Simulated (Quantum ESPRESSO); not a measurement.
# Infrared lines of SnO₂

SnO₂ (space group P4₂/mnm, No. 136); a = 4.724 Å and c = 3.195 Å. Zone-centre modes computed with LDA in Quantum ESPRESSO (a plane-wave cutoff of 1143 eV and 4 × 4 × 8 k-points), at the computed lattice constants. Each line is drawn with a width of 6 cm⁻¹, chosen for the plot; the lines are those of transverse modes, and the longitudinal ones of polar modes lie higher.

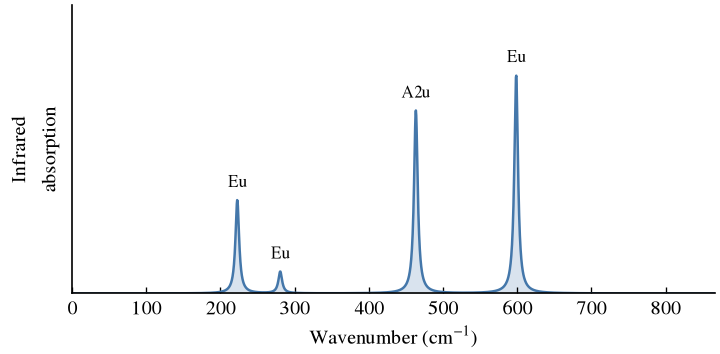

Of the 18 modes at the zone centre three are acoustic. The other 15 lie at 11 frequencies. In the infrared spectrum the Eu mode at 598.6 cm⁻¹ is the strongest.

| frequency (cm⁻¹) | modes | symmetry | infrared (strongest = 100) |
| --- | --- | --- | --- |
| 101.7 | 1 | B1g | 0 |
| 146.4 | 1 | B1u | 0 |
| 222.7 | 2 | Eu | 43 |
| 280.6 | 2 | Eu | 10 |
| 347.2 | 1 | A2g | 0 |
| 463.4 | 1 | A2u | 84 |
| 468.9 | 2 | Eg | 0 |
| 562.7 | 1 | B1u | 0 |
| 598.6 | 2 | Eu | 100 |
| 628.9 | 1 | A1g | 0 |
| 755.9 | 1 | B2g | 0 |

Measured cost of this study's runs, whether or not they are used above (LDA, SnO2, 6 atoms, k-mesh 4×4×8, cutoff 84 Ry), on shared hosts:

| program | run | hardware | wall time |
| --- | --- | --- | --- |
| Quantum ESPRESSO's pw.x | SCF | 4 MPI ranks of Intel Xeon 6975P-C (Granite Rapids) | 19 s |
| Quantum ESPRESSO's ph.x | phonons by linear response | 4 MPI ranks of Intel Xeon 6975P-C (Granite Rapids) | 15 min |
| Quantum ESPRESSO's dynmat.x | zone-centre modes, IR and Raman | 1 thread of Intel Xeon 6975P-C (Granite Rapids) | 0.58 s |

Each time is that of one step. Some steps read the files of earlier runs, which need not all be listed here.

[This study's Quantum ESPRESSO runs used version 7.5.]
